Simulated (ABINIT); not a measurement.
SrAlSiH (P3m1), treated twice.

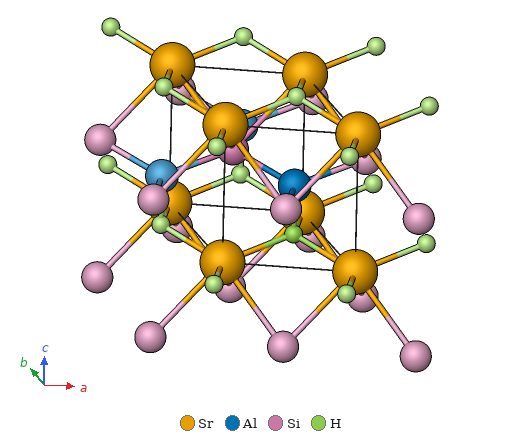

The structure (strontium orange, aluminium blue, silicon pink, hydrogen green). Some periodic images of atoms are drawn too.

Symmetry: P3m1, No. 156, trigonal system. Conventional cell: a = 4.229 Å, b = 4.229 Å, c = 4.965 Å, α = 90.00°, β = 90.00°, γ = 120.00°. Sr has 3 H at 2.50 Å and 3 Si at 3.29 Å nearest. Al has 1 H at 1.75 Å and 3 Si at 2.49 Å nearest. Nearest to Si lie 3 Al at 2.49 Å and 3 Sr at 3.29 Å and 3 H at 3.30 Å. Nearest to H lie 1 Al at 1.75 Å and 3 Sr at 2.50 Å. Farther neighbours are not listed.

```xyz
4
Lattice="4.2294 0.0000 0.0000 -2.1147 3.6628 0.0000 0.0000 0.0000 4.9648" Properties=species:S:1:pos:R:3 pbc="T T T"
Sr    0.0000    0.0000    0.0009
Al    2.1147    1.2209    2.2859
Si    0.0000    2.4418    2.7541
H     2.1147    1.2209    0.5345
```

The cell and positions are those that the Materials Project relaxed with its own functionals (PBE, PBE+U or r2SCAN), kept fixed.

The first (ABINIT, G0W0 on LDA, norm-conserving files, 3×3×2 mesh, 102 bands, screening to 130.6 eV, Godby-Needs plasmon pole) moved the gap on the mesh from 0.90 eV to 1.45 eV.

**Question.** What gap does the second give (ABINIT, evGW on LDA, norm-conserving files, 3×3×2 mesh, 102 bands, screening to 130.6 eV, Godby-Needs plasmon pole, carried to self-consistency)?

1.60 eV, that is +0.15 eV from the first. Updating W too weakens the screening and widens the gap further.

A denser mesh or path gives a starting gap of 0.53 eV: the GW mesh misses a band edge, so its gaps are not the fundamental one.

The 3×3×2 mesh is coarse for this cell, which bears on the long-range parts of exchange and screening.

Measured cost of this study's runs, whether or not they are used above (ABINIT, LDA, SrAlSiH, 4 atoms, cutoff 31 Ha), all on 4 MPI ranks of Arm Neoverse V2, shared host:

| run | k-mesh | bands | screening cutoff | frequencies | runs | wall time |
| --- | --- | --- | --- | --- | --- | --- |
| SCF | 6×6×4 | – | – | – | 1 | 16 s |
| states at fixed density | 3×3×2 | 112 | – | – | 1 | 30 s |
| screening | 3×3×2 | 102 | 4.8 Ha | plasmon pole | 1 | 11 s |
| G0W0 self-energy | 3×3×2 | 102 | 4.8 Ha | plasmon pole | 1 | 9.3 s |
| screening, one cycle | 3×3×2 | 102 | 4.8 Ha | plasmon pole | 4 | 5.8 to 7 s each |
| evGW self-energy, one cycle | 3×3×2 | 102 | 4.8 Ha | plasmon pole | 2 | 46 s each |

Each time is that of one step. Some steps read the files of earlier runs, which need not all be listed here.

[Paths, hosts, dates, memory and timing lines, banners, echoed tables and standing remarks are left out of the program output.]

[Logs are printed without paths, hosts, clocks, repeated set-up lines and the standing remarks that a program may print on its own settings, such as how far it seeks lower states.]

[Runs of the session that timed out or met a known fault of the program may be left out.]

[Hosts, paths, dates, database ids (printed as entryN), source tags and the programs' standing remarks are cut or masked in the printed files.]

[G0W0 gaps are taken among the corrected bands and points alone; a level outside them can change the order at an edge.]

[Where the unnamed code stands beside ABINIT at settings called matched, ABINIT's density can come from a denser mesh and the files from another edition; pairs whose starting gaps differed by over 0.03 eV were left out, so agreement reads better than it is.]
